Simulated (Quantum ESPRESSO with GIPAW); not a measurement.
# Chemical-shift anisotropy of ¹⁹F in Rb₂KScF₆

Rb₂KScF₆ (space group Fm3̄m, No. 225). Shieldings were computed by the GIPAW method with PBEsol in Quantum ESPRESSO, after the atoms had been relaxed in the given cell. The plot shows what the F site would give in a powder that doesn't spin, from the shielding tensor alone; couplings to other nuclei are left out, and 4.8 ppm of broadening is added. No reference line is used, so all values count from the isotropic shift.

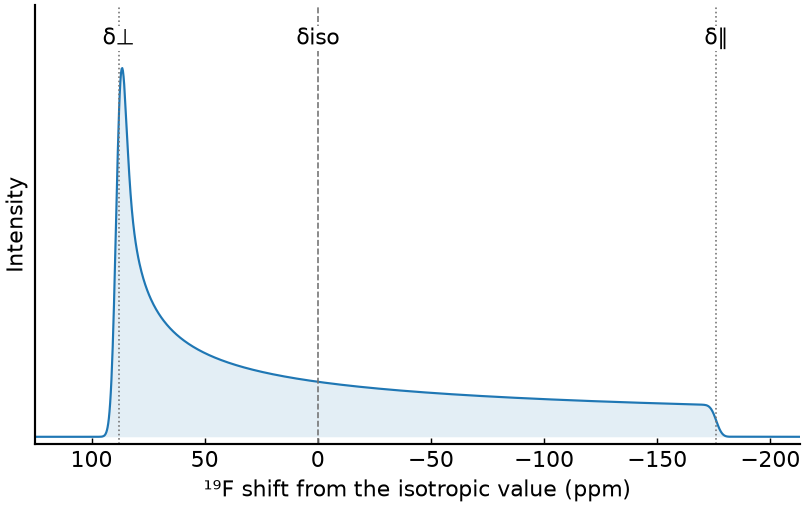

Each F atom has one Sc, one K and four Rb at 2.01 to 3.20 Å. Two of the three principal shifts coincide, so the pattern has one high edge at δ⊥ = 88.1 ppm, where the field lies across the unique axis, and runs out at δ∥ = −176.1 ppm, where it lies along it. Far more crystallites have the axis across the field than along it, which is why the edge at δ⊥ is the high one. The span is 264.2 ppm and the skew 1.00. Fast spinning at the magic angle would gather all this into one line at zero, the mean of the three.

Wall times in the study that this comes from, which may hold more runs than are used here (PBEsol, KRb2ScF6, 10 atoms, k-mesh 3×3×3, cutoff 60 Ry), all on 4 MPI ranks of Arm Neoverse V2, shared host:

| program | run | wall time |
| --- | --- | --- |
| Quantum ESPRESSO's pw.x | SCF | 34 s |
| Quantum ESPRESSO's gipaw.x | NMR shieldings | 3.7 min |

Each time is that of one step. Some steps read the files of earlier runs, which need not all be listed here.

[This study's Quantum ESPRESSO runs used a patched development version (8.0dev).]
